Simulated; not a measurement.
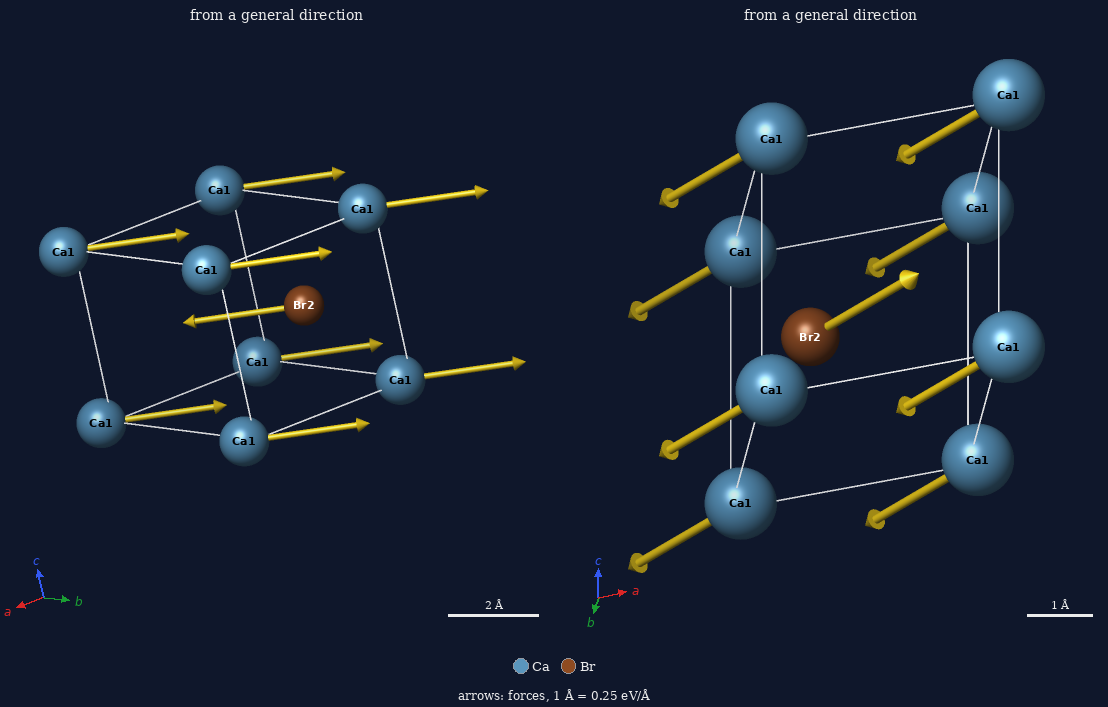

Spheres-only representation of a periodic structure, projected from two general directions. The edges of the simulation cell are marked. The arrows are the computed forces on the atoms.

System: CaBr. Results below were computed with DFT PBEsol, scalar-relativistic, plane waves, PAW; the settings were a kinetic-energy cutoff of 420 eV, 12×12×10 k-mesh, Gaussian smearing of 0.1 eV, no spin polarisation.

Q: Could this be the end point of a relaxation?

A: No. The atoms still feel forces of up to about 0.59 eV/Å, far above a usual threshold of 0.01 to 0.03 eV/Å.

Q: On which atom is the force largest?

A: Ca1 and Br2, about 0.59 eV/Å.

The cell started as a structure listed in the Materials Project. The cell was then strained or its atoms displaced on purpose. The program was used for an electronic-structure calculation on it.

The PBEsol single point behind this (2 atoms in its input) took 19 s on one thread (processor not recorded). The program was a development build.
